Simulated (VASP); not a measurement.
Consider LuC2.

The calculation's input:

```
from ase.calculators.vasp import Vasp
from ase.dft.bandgap import bandgap
from ase.io import read

atoms = read('LuC2.xyz')
calc = Vasp(
    directory='calc',
    xc='pbe',
    pp='PBE',
    setups={'base': 'minimal', 'Lu': '_3'},
    prec='Accurate',
    encut=600,
    ediff=1e-06,
    ismear=0,
    sigma=0.1,
    lreal=False,
    lasph=True,
    nelm=80,
    algo='Normal',
    isif=2,
    lwave=False,
    lcharg=True,
    lelf=True,
    lvhar=True,
    kpts=[9, 9, 9],
    gamma=True,
    nbands=16,
)
atoms.calc = calc

print('energy (eV):', atoms.get_potential_energy())
print('free energy (eV):', atoms.get_potential_energy(force_consistent=True))
print('forces (eV/A):')
print(atoms.get_forces())
print('stress (eV/A^3, Voigt):', atoms.get_stress())
print('Fermi level (eV):', calc.get_fermi_level())
gap, top, bottom = bandgap(calc)
print('band gap (eV):', gap, 'from (spin, k, band)', top, 'to', bottom)
```

Run with:

```sh
python run.py
```

Below, planes, directions and counts refer to the conventional cell (a = 3.56 Å, b = 4.67 Å, c = 4.86 Å, α = 90.00°, β = 90.00°, γ = 90.00°).

Space group Immm; a structure from a database of computed crystals, not necessarily the ambient phase.

All numbers below come from VASP 6.6.1, VASP Kohn-Sham DFT of a periodic cell, PBE, VASP PAW PBE potentials, semicore.

Question: What can the converged valence pseudo-density and electron localisation function tell about the bonding?

Answer: C–C (1.31 Å): ρ at the midpoint is about 2.5 e/Å³; the ELF peaks at about 0.90 between the atoms.
Lu–C (2.52 Å): ρ at the midpoint is about 0.27 e/Å³; the ELF peaks at about 0.75 in the valence shell of C, 0.7 Å from its nucleus, and is about 0.20 at the midpoint; no shared electron pair shows on this line.

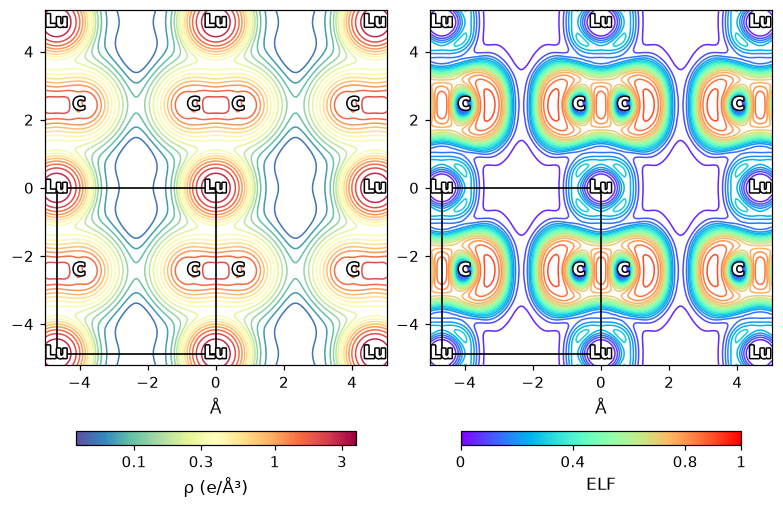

Computed valence pseudo-density and electron localisation function on the (100) plane of the conventional cell, in this order. 

In a PAW calculation such maps are meaningful between the atoms, not at the nuclei.

Cost: the PBE single point behind this (3 atoms in its input) took 1.8 min of wall time on one MPI rank of Intel Xeon Platinum 8375C (Ice Lake). The host was shared, so the time is rough.
